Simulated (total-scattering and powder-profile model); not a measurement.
# Pair distribution function of CrAgO₂

CrAgO₂, trigonal, space group R3̄m (No. 166); a = 2.985 Å and c = 18.510 Å. Total scattering of X-rays by this structure would give the G(r) below, computed and cut at Q = 24 Å⁻¹.

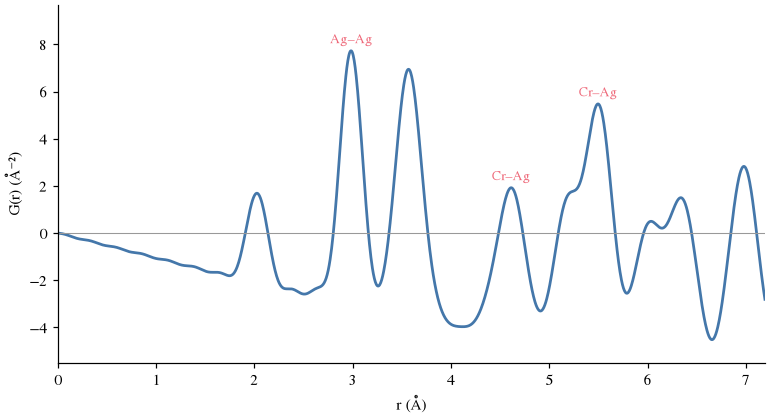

Cr–O pairs make the first peak, at 2.02 Å. In the structure Cr has six O neighbours at 2.00 Å. Ag–O pairs at 2.07 Å lie under the same peak or beside it. Next come O–O pairs at 2.66 Å. With X-rays a pair counts by the product of its electrons: Ag–Ag weighs 35 times as much as O–O. Below the first distance there are no pairs, so G(r) falls along −4πρ₀r, here with ρ₀ = 0.084 atoms/Å³; the ripples on that line and between the peaks come from the cut at Q = 24 Å⁻¹.
